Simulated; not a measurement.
Run report: AgSi12C12, geometry relaxation (part 1 of 4)

The run: geometry relaxation of AgSi12C12 (slab, 25 atoms in the cell). Method and program: DFT PBE, scalar-relativistic, plane waves, PAW, spin-polarised.

The structure derives from an entry of the Crystallography Open Database. The input holds or restrains some coordinates. Forces given for the steps count only the free coordinates. It belongs to a series of runs on one base structure; here: Ag at a bridge C-C site, atoms relaxed. Figures and captions count atoms from 1; the log counts them from 0 in places.

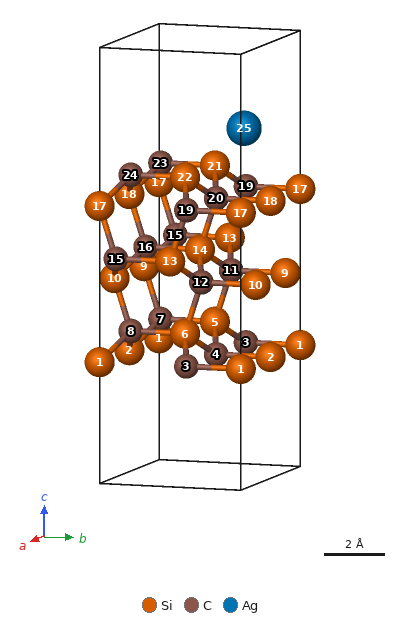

**Figure 1.** The input geometry (ball-and-stick view of the cell of the calculation, with the vacuum cut short, seen slightly off an axis; atoms are numbered from 1 in the order of the input). An atom can appear more than once, as a periodic image.

The input
```yaml
crystal:
  lattice:
    - [6.15199642, 0.0, 0.0]
    - [0.0, 5.048, 0.0]
    - [0.0, 0.0, 24.8757494014]
  atoms:
    - { symbol: Si, position: [0.0, 0.0, 0.3416982485] }
    - { symbol: Si, position: [0.5, 0.0, 0.3416982485] }
    - { symbol: C, position: [0.0, 0.615, 0.3416982485] }
    - { symbol: C, position: [0.5, 0.615, 0.3416982485] }
    - { symbol: Si, position: [0.25, 0.5, 0.377394225] }
    - { symbol: Si, position: [0.75, 0.5, 0.377394225] }
    - { symbol: C, position: [0.25, 0.115, 0.377394225] }
    - { symbol: C, position: [0.75, 0.115, 0.377394225] }
    - { symbol: Si, position: [0.25, 0.0, 0.4487861779] }
    - { symbol: Si, position: [0.75, 0.0, 0.4487861779] }
    - { symbol: C, position: [0.25, 0.615, 0.4487861779] }
    - { symbol: C, position: [0.75, 0.615, 0.4487861779] }
    - { symbol: Si, position: [0.0, 0.5, 0.4844821641] }
    - { symbol: Si, position: [0.5, 0.5, 0.4844821641] }
    - { symbol: C, position: [0.0, 0.115, 0.4844821641] }
    - { symbol: C, position: [0.5, 0.115, 0.4844821641] }
    - { symbol: Si, position: [0.0, 0.0, 0.5558741171] }
    - { symbol: Si, position: [0.5, 0.0, 0.5558741171] }
    - { symbol: C, position: [0.0, 0.615, 0.5558741171] }
    - { symbol: C, position: [0.5, 0.615, 0.5558741171] }
    - { symbol: Si, position: [0.25, 0.5, 0.5915700936] }
    - { symbol: Si, position: [0.75, 0.5, 0.5915700936] }
    - { symbol: C, position: [0.25, 0.115, 0.5915700936] }
    - { symbol: C, position: [0.75, 0.115, 0.5915700936] }
    - { symbol: Ag, position: [0.625, 0.865, 0.6583017515], spin: 1.0 }
basis:
  ecutwfc: 420.0
  fft_grid_basis: typed
kpoints:
  mp_grid: { grid: [4, 5, 1] }
hamiltonian:
  xc: pbe
  pseudopotentials: { kind: paw }
scf:
  occupations: { method: gaussian, width: 0.1 }
output:
  forces: true
  eigenvalues: true
  populations: true
efield:
  axis: 3
  dipole_correction: true
  ramp_width: 0.04
magnetization:
  spin_polarized: true
relax:
  adjacent_minimum: "off"
  f_tol: 0.04
  max_steps: 40
  constraints: [{ sites: [0, 1, 2, 3, 4, 5, 6, 7, 8, 9, 10, 11] }]
```

Launched with:
```bash
dft run input.yaml --threads 4 --pin off --max-ram 8847MiB --backend cpu --events-out ev --progress --plain --runs-dir out
```

What the program printed
```
Engine: dft, aarch64-unknown-linux-gnu
Pseudopotentials: kind: paw
Pseudopotential: Si, paw, valence charge 4, recommended cutoff 420 eV (normal), Si.paw
Pseudopotential: C, paw, valence charge 4, recommended cutoff 420 eV (normal), C.paw
Pseudopotential: Ag, paw, valence charge 19, recommended cutoff 420 eV (normal), Ag.paw
Functional definition: PBE
  parameter kappa = 0.804
  parameter beta = 0.06672455060314922
  exchange = pbe_x(kappa = kappa, mu = beta*pi^2/3)
  correlation = pbe_c(beta = beta)
Crystal: 25 atoms, lattice volume = 772.523 Å³
Basis set: ecut = 420 eV, 15155 PW (Γ), exchange–correlation on 90×72×360 points (8 copies of the dense FFT grid, shifted against one another)
Bands: 83, of which v1, the nominal top of the filled ones, is band 58 counted from 1 (57 counted from 0)
Symmetry: 1 space group operations
k-points: 11 of 20 (time reversal used)
Non-local potential: Si, projectors of the file, l = 0: 2, l = 1: 2, l = 2: 2
Non-local potential: C, projectors of the file, l = 0: 2, l = 1: 2, l = 2: 1
Non-local potential: Ag, projectors of the file, l = 0: 3, l = 1: 2, l = 2: 2, l = 3: 1
PAW form: soft (Blöchl's): semilocal exchange-correlation on the pseudo side does not see the compensation charge
PAW one-centre angular grid: Si, 110 points (default); XC on 64 Gauss nodes
PAW one-centre angular grid: C, 110 points (default); XC on 64 Gauss nodes
PAW one-centre angular grid: Ag, 590 points (default); XC on 64 Gauss nodes
Initial density: superposition of atomic densities (neutral atoms: chi_scale 0, normalization atom)
Starting moments: Σ|m| = 1 μB on 1 of 25 sites
Initial wavefunctions: pseudopotential atomic-orbital guess
Functional: x = pbe(κ = 0.804, μ = 0.2195149727645171), c = pbe(β = 0.06672455060314922)
SCF iter   1: F=—  HF=-18250.620760 eV  |F-HF|=—  |Δ(HF+E_count)|=         —  Δρ=4.88e-2 (↑4.88e-2 ↓4.50e-2)  dr2=1.10e2  dr2_m=4.82e-1  M=0.195 μB ∫|m|=0.323 μB  β_m=0.30  ethr=3.10e-3  p=-0.000 e·Å  D=-6.78e-8 V/Å  ΔV_dip=0.00 eV  dr2_dipole=2.04e0  V_vac-E_F(+/−)=6.48/6.48 eV  ⟨swp⟩=8.0  Hψ=10649  notcnv=0  defer=132
efield: sawtooth ramp at fractional position 0.9800 (placed from the atoms, in the widest stretch of the axis that holds none; the zero of the levels goes with the place), width 0.0400; the density the first Hamiltonian is built on has a dipole p = -0.000 e·Å; the dipole correction subtracts the counter field D = -6.78e-8 V/Å, which shifts the + side's vacuum level by +0.00 eV against the − side's; the planar-averaged density in the ramp window peaks in size at 2.0e-7 e/Å³
preconditioner: auto → LDOS  [metal: Δε(μ)=0.023 eV  Ē_g=11.432 eV  σ=0.100 eV  W_gap=0.13  n_scr=102 (ndim 8)  ℏωp=13.8 eV  f_vac=0.559  D(μ)=8.16/eV (n_scr^D=34)]
spin=Collinear: LDOS preconditioning applied to the charge; magnetization (m = ρ↑ − ρ↓) channel mixes plain (no charge-response kernel on spin).
SCF iter   2: F=—  HF=-18234.134621 eV  |F-HF|=—  |Δ(HF+E_count)|=    1.65e1  Δρ=2.94e-2 (↑2.94e-2 ↓2.60e-2)  dr2=4.56e1  dr2_m=3.41e-1  M=0.074 μB ∫|m|=0.185 μB  β_m=0.30  ethr=3.10e-3  p=0.074 e·Å  D=1.74e-2 V/Å  ΔV_dip=-0.43 eV  dr2_dipole=6.26e-1  V_vac-E_F(+/−)=5.79/6.22 eV  ⟨swp⟩=3.0  Hψ=3644  notcnv=0  defer=359  κ⁻¹=1.0e0(r=1)
preconditioner: auto → Resta (q_TF=auto, 1.986 Å⁻¹)  ε∞=2.6  [insulator: Δε(μ)=0.143 eV  Ē_g=11.025 eV  σ=0.100 eV  W_gap=0.59  n_scr=102 (ndim 8)  ℏωp=13.8 eV  f_vac=0.561  D(μ)=4.58/eV (n_scr^D=10)  ε∞_Penn≈2.6  vacuum switching on, ρ_ref=8.8e-3 e/Å³]
spin=Collinear: Resta preconditioning applied to the charge; magnetization (m = ρ↑ − ρ↓) channel mixes plain (no charge-response kernel on spin).
SCF iter   3: F=—  HF=-18224.475679 eV  |F-HF|=—  |Δ(HF+E_count)|=    9.66e0  Δρ=1.11e-2 (↑1.11e-2 ↓1.03e-2)  dr2=2.92e0  dr2_m=2.25e-1  M=0.009 μB ∫|m|=0.088 μB  β_m=0.30  ethr=3.10e-3  p=0.182 e·Å  D=4.26e-2 V/Å  ΔV_dip=-1.06 eV  dr2_dipole=1.98e-1  V_vac-E_F(+/−)=4.19/5.25 eV  ⟨swp⟩=4.6  Hψ=4263  notcnv=0  defer=400  κ⁻¹=6.6e-2(r=2)
SCF iter   4: F=—  HF=-18224.142356 eV  |F-HF|=—  |Δ(HF+E_count)|=   3.33e-1  Δρ=7.58e-3 (↑6.44e-3 ↓7.58e-3)  dr2=2.95e0  dr2_m=1.20e-1  M=0.049 μB ∫|m|=0.067 μB  β_m=0.30  ethr=2.54e-3  p=0.376 e·Å  D=8.82e-2 V/Å  ΔV_dip=-2.19 eV  dr2_dipole=1.26e0  V_vac-E_F(+/−)=3.64/5.83 eV  ⟨swp⟩=4.1  Hψ=2849  notcnv=0  defer=414  κ⁻¹=6.6e-2(r=3)
SCF iter   5: F=—  HF=-18224.000967 eV  |F-HF|=—  |Δ(HF+E_count)|=   1.41e-1  Δρ=5.56e-3 (↑4.91e-3 ↓5.56e-3)  dr2=4.74e-1  dr2_m=6.32e-2  M=0.021 μB ∫|m|=0.046 μB  β_m=0.30  ethr=2.54e-3  p=0.222 e·Å  D=5.20e-2 V/Å  ΔV_dip=-1.29 eV  dr2_dipole=8.03e-5  V_vac-E_F(+/−)=3.84/5.13 eV  ⟨swp⟩=2.5  Hψ=1794  notcnv=0  defer=414  κ⁻¹=6.2e-3(r=4)
SCF iter   6: F=—  HF=-18223.971170 eV  |F-HF|=—  |Δ(HF+E_count)|=   2.98e-2  Δρ=3.42e-3 (↑3.30e-3 ↓3.42e-3)  dr2=1.43e-1  dr2_m=3.40e-2  M=0.013 μB ∫|m|=0.038 μB  β_m=0.30  ethr=4.12e-4  p=0.208 e·Å  D=4.88e-2 V/Å  ΔV_dip=-1.21 eV  dr2_dipole=1.77e-3  V_vac-E_F(+/−)=3.83/5.04 eV  ⟨swp⟩=2.6  Hψ=2318  notcnv=0  defer=410  κ⁻¹=2.1e-3(r=5)
SCF iter   7: F=—  HF=-18223.984670 eV  |F-HF|=—  |Δ(HF+E_count)|=   1.35e-2  Δρ=1.97e-3 (↑1.97e-3 ↓1.59e-3)  dr2=1.68e-2  dr2_m=1.80e-2  M=0.010 μB ∫|m|=0.027 μB  β_m=0.32  ethr=1.25e-4  p=0.200 e·Å  D=4.68e-2 V/Å  ΔV_dip=-1.16 eV  dr2_dipole=3.68e-4  V_vac-E_F(+/−)=3.82/4.98 eV  ⟨swp⟩=2.6  Hψ=2661  notcnv=0  defer=410
Mixer restart at iter 7: flushing history
spin-set hold released at iteration 7 (site moments contracting): the magnetisation degrees of freedom join the quasi-Newton model from the next iteration; the mixer history was flushed
SCF iter   8: F=—  HF=-18223.988291 eV  |F-HF|=—  |Δ(HF+E_count)|=   3.62e-3  Δρ=1.27e-3 (↑1.27e-3 ↓1.24e-3)  dr2=7.91e-3  dr2_m=9.05e-3  M=0.008 μB ∫|m|=0.022 μB  β_m=0.32  ethr=1.46e-5  p=0.207 e·Å  D=4.84e-2 V/Å  ΔV_dip=-1.20 eV  dr2_dipole=7.88e-4  V_vac-E_F(+/−)=3.80/5.00 eV  ⟨swp⟩=2.3  Hψ=2595  notcnv=0  defer=410  κ⁻¹=1.0e0(r=1)
density mixer auto → broyden: gapped, with many states about μ (density of states about μ 0.53 of a free-electron gas's, 102 screened modes)
SCF iter   9: F=—  HF=-18223.991604 eV  |F-HF|=—  |Δ(HF+E_count)|=   3.31e-3  Δρ=8.48e-4 (↑8.48e-4 ↓7.91e-4)  dr2=7.96e-3  dr2_m=3.77e-3  M=0.004 μB ∫|m|=0.018 μB  β_m=0.32  ethr=6.88e-6  p=0.194 e·Å  D=4.55e-2 V/Å  ΔV_dip=-1.13 eV  dr2_dipole=2.34e-3  V_vac-E_F(+/−)=3.82/4.95 eV  ⟨swp⟩=2.1  Hψ=2006  notcnv=0  defer=410  κ⁻¹=2.9e-1(r=2)
SCF iter  10: F=—  HF=-18223.993717 eV  |F-HF|=—  |Δ(HF+E_count)|=   2.11e-3  Δρ=3.47e-4 (↑3.18e-4 ↓3.47e-4)  dr2=1.18e-3  dr2_m=5.65e-4  M=0.000 μB ∫|m|=0.013 μB  β_m=1.20  ethr=6.88e-6  p=0.202 e·Å  D=4.72e-2 V/Å  ΔV_dip=-1.18 eV  dr2_dipole=2.19e-4  V_vac-E_F(+/−)=3.80/4.98 eV  ⟨swp⟩=2.3  Hψ=1961  notcnv=0  defer=410  κ⁻¹=5.4e-2(r=3)
SCF iter  11: F=—  HF=-18223.994482 eV  |F-HF|=—  |Δ(HF+E_count)|=   7.65e-4  Δρ=7.07e-5 (↑7.07e-5 ↓6.71e-5)  dr2=1.60e-4  dr2_m=1.24e-6  M=-0.005 μB ∫|m|=0.008 μB  β_m=0.89  ethr=1.03e-6  p=0.198 e·Å  D=4.65e-2 V/Å  ΔV_dip=-1.16 eV  dr2_dipole=1.23e-6  V_vac-E_F(+/−)=3.80/4.96 eV  ⟨swp⟩=2.7  Hψ=2774  notcnv=0  defer=406  κ⁻¹=2.9e-3(r=4)
SCF iter  12: F=—  HF=-18223.994570 eV  |F-HF|=—  |Δ(HF+E_count)|=   8.79e-5  Δρ=3.40e-5 (↑3.20e-5 ↓3.40e-5)  dr2=2.76e-5  dr2_m=1.39e-6  M=-0.010 μB ∫|m|=0.012 μB  β_m=1.20  ethr=3.48e-8  p=0.198 e·Å  D=4.63e-2 V/Å  ΔV_dip=-1.15 eV  dr2_dipole=1.93e-7  V_vac-E_F(+/−)=3.80/4.95 eV  ⟨swp⟩=34.1  Hψ=17893  notcnv=0  κ⁻¹=5.3e-4(r=5)
SCF iter  13: F=—  HF=-18223.994611 eV  |F-HF|=—  |Δ(HF+E_count)|=   4.09e-5  Δρ=2.65e-5 (↑2.50e-5 ↓2.65e-5)  dr2=6.98e-6  dr2_m=2.93e-6  M=-0.017 μB ∫|m|=0.021 μB  β_m=0.86  ethr=2.40e-8  p=0.198 e·Å  D=4.63e-2 V/Å  ΔV_dip=-1.15 eV  dr2_dipole=7.25e-8  V_vac-E_F(+/−)=3.80/4.95 eV  ⟨swp⟩=8.9  Hψ=7724  notcnv=0  κ⁻¹=1.5e-4(r=6)
SCF iter  14: F=—  HF=-18223.994649 eV  |F-HF|=—  |Δ(HF+E_count)|=   3.76e-5  Δρ=3.32e-5 (↑3.10e-5 ↓3.32e-5)  dr2=1.72e-6  dr2_m=6.73e-6  M=-0.026 μB ∫|m|=0.033 μB  β_m=1.20  ethr=6.07e-9  p=0.198 e·Å  D=4.63e-2 V/Å  ΔV_dip=-1.15 eV  dr2_dipole=2.38e-8  V_vac-E_F(+/−)=3.80/4.95 eV  ⟨swp⟩=10.2  Hψ=7920  notcnv=0  κ⁻¹=1.6e-3(r=6)
SCF iter  15: F=—  HF=-18223.995040 eV  |F-HF|=—  |Δ(HF+E_count)|=   3.91e-4  Δρ=9.68e-5 (↑8.57e-5 ↓9.68e-5)  dr2=2.10e-5  dr2_m=5.56e-5  M=-0.078 μB ∫|m|=0.102 μB  β_m=1.20  ethr=1.49e-9  p=0.197 e·Å  D=4.62e-2 V/Å  ΔV_dip=-1.15 eV  dr2_dipole=4.11e-7  V_vac-E_F(+/−)=3.80/4.95 eV  ⟨swp⟩=17.3  Hψ=10568  notcnv=0  κ⁻¹=1.6e-3(r=7)
SCF iter  16: F=—  HF=-18223.996330 eV  |F-HF|=—  |Δ(HF+E_count)|=   1.29e-3  Δρ=1.79e-4 (↑1.44e-4 ↓1.79e-4)  dr2=2.47e-4  dr2_m=1.47e-4  M=-0.148 μB ∫|m|=0.206 μB  β_m=1.20  ethr=1.49e-9  p=0.195 e·Å  D=4.58e-2 V/Å  ΔV_dip=-1.14 eV  dr2_dipole=2.03e-5  V_vac-E_F(+/−)=3.81/4.95 eV  ⟨swp⟩=22.3  Hψ=12017  notcnv=0  κ⁻¹=1.6e-3(r=7)
SCF iter  17: F=—  HF=-18223.997169 eV  |F-HF|=—  |Δ(HF+E_count)|=   8.39e-4  Δρ=3.06e-4 (↑3.06e-4 ↓2.99e-4)  dr2=1.42e-3  dr2_m=4.04e-4  M=-0.195 μB ∫|m|=0.352 μB  β_m=1.16  ethr=1.49e-9  p=0.193 e·Å  D=4.53e-2 V/Å  ΔV_dip=-1.13 eV  dr2_dipole=1.20e-5  V_vac-E_F(+/−)=3.85/4.98 eV  ⟨swp⟩=6.3  Hψ=6949  notcnv=0
Mixer restart at iter 17: flushing history
SCF iter  18: F=—  HF=-18223.997729 eV  |F-HF|=—  |Δ(HF+E_count)|=   5.61e-4  Δρ=1.30e-4 (↑1.28e-4 ↓1.30e-4)  dr2=3.81e-4  dr2_m=1.98e-5  M=-0.190 μB ∫|m|=0.360 μB  β_m=1.20  ethr=1.49e-9  p=0.195 e·Å  D=4.57e-2 V/Å  ΔV_dip=-1.14 eV  dr2_dipole=6.55e-6  V_vac-E_F(+/−)=3.83/4.97 eV  ⟨swp⟩=4.4  Hψ=5042  notcnv=0  κ⁻¹=1.0e0(r=1)
SCF iter  19: F=—  HF=-18223.997918 eV  |F-HF|=—  |Δ(HF+E_count)|=   1.89e-4  Δρ=7.50e-5 (↑7.50e-5 ↓7.47e-5)  dr2=1.19e-4  dr2_m=4.58e-6  M=-0.188 μB ∫|m|=0.369 μB  β_m=1.20  ethr=1.49e-9  p=0.197 e·Å  D=4.61e-2 V/Å  ΔV_dip=-1.15 eV  dr2_dipole=1.37e-8  V_vac-E_F(+/−)=3.83/4.97 eV  ⟨swp⟩=4.5  Hψ=4855  notcnv=0  κ⁻¹=9.5e-2(r=2)
SCF iter  20: F=—  HF=-18223.998054 eV  |F-HF|=—  |Δ(HF+E_count)|=   1.37e-4  Δρ=4.16e-5 (↑4.05e-5 ↓4.16e-5)  dr2=4.15e-5  dr2_m=2.27e-6  M=-0.188 μB ∫|m|=0.377 μB  β_m=1.20  ethr=1.49e-9  p=0.197 e·Å  D=4.62e-2 V/Å  ΔV_dip=-1.15 eV  dr2_dipole=3.49e-6  V_vac-E_F(+/−)=3.83/4.98 eV  ⟨swp⟩=4.0  Hψ=3941  notcnv=0  κ⁻¹=3.6e-2(r=3)
SCF iter  21: F=—  HF=-18223.998117 eV  |F-HF|=—  |Δ(HF+E_count)|=   6.28e-5  Δρ=2.25e-5 (↑2.21e-5 ↓2.25e-5)  dr2=1.53e-5  dr2_m=1.13e-6  M=-0.188 μB ∫|m|=0.383 μB  β_m=1.20  ethr=1.49e-9  p=0.198 e·Å  D=4.65e-2 V/Å  ΔV_dip=-1.16 eV  dr2_dipole=1.84e-6  V_vac-E_F(+/−)=3.82/4.98 eV  ⟨swp⟩=20.3  Hψ=9972  notcnv=0  κ⁻¹=1.8e-2(r=4)
SCF iter  22: F=—  HF=-18223.998141 eV  |F-HF|=—  |Δ(HF+E_count)|=   2.36e-5  Δρ=1.10e-5 (↑1.09e-5 ↓1.10e-5)  dr2=2.91e-6  dr2_m=3.62e-7  M=-0.188 μB ∫|m|=0.388 μB  β_m=1.20  ethr=1.49e-9  p=0.198 e·Å  D=4.65e-2 V/Å  ΔV_dip=-1.16 eV  dr2_dipole=2.05e-7  V_vac-E_F(+/−)=3.83/4.98 eV  ⟨swp⟩=15.9  Hψ=8356  notcnv=0  κ⁻¹=2.0e-3(r=5)
SCF iter  23: F=—  HF=-18223.998145 eV  |F-HF|=—  |Δ(HF+E_count)|=   4.16e-6  Δρ=6.17e-6 (↑6.17e-6 ↓5.78e-6)  dr2=5.71e-7  dr2_m=9.99e-8  M=-0.188 μB ∫|m|=0.392 μB  β_m=1.20  ethr=1.49e-9  p=0.199 e·Å  D=4.65e-2 V/Å  ΔV_dip=-1.16 eV  dr2_dipole=1.08e-8  V_vac-E_F(+/−)=3.83/4.98 eV  ⟨swp⟩=9.6  Hψ=6643  notcnv=0  κ⁻¹=3.1e-4(r=6)
SCF iter  24: F=-18223.998147 eV  HF=-18223.998147 eV  |F-HF|=4.59e-7  |Δ(HF+E_count)|=   1.65e-6  Δρ=3.09e-6 (↑3.09e-6 ↓2.88e-6)  dr2=9.87e-8  dr2_m=3.56e-8  M=-0.188 μB ∫|m|=0.394 μB  ethr=4.97e-10  p=0.199 e·Å  D=4.65e-2 V/Å  ΔV_dip=-1.16 eV  dr2_dipole=4.98e-9  V_vac-E_F(+/−)=3.83/4.98 eV  ⟨swp⟩=10.8  Hψ=6700  notcnv=0
at 3 of the mixer's solves, the last at iteration 16, it left a direction of its history that read negative out of its fit and stepped the other way along it
SCF 1 converged in 24 iterations: F = -18223.998147 eV  dr2 = 9.87e-8
  greatest PAW one-centre occupation: 1.000 electrons in one spin orbital (limit 2), on the Ag atom at site 24 (counted from 0), in its partial waves of l = 0
```

Time and hardware: the PBE relaxation behind this (25 atoms in its input) took 15 min on 4 threads of Arm Neoverse V1, with a peak memory of 2.5 GiB. The host was shared, and the program was a development build.
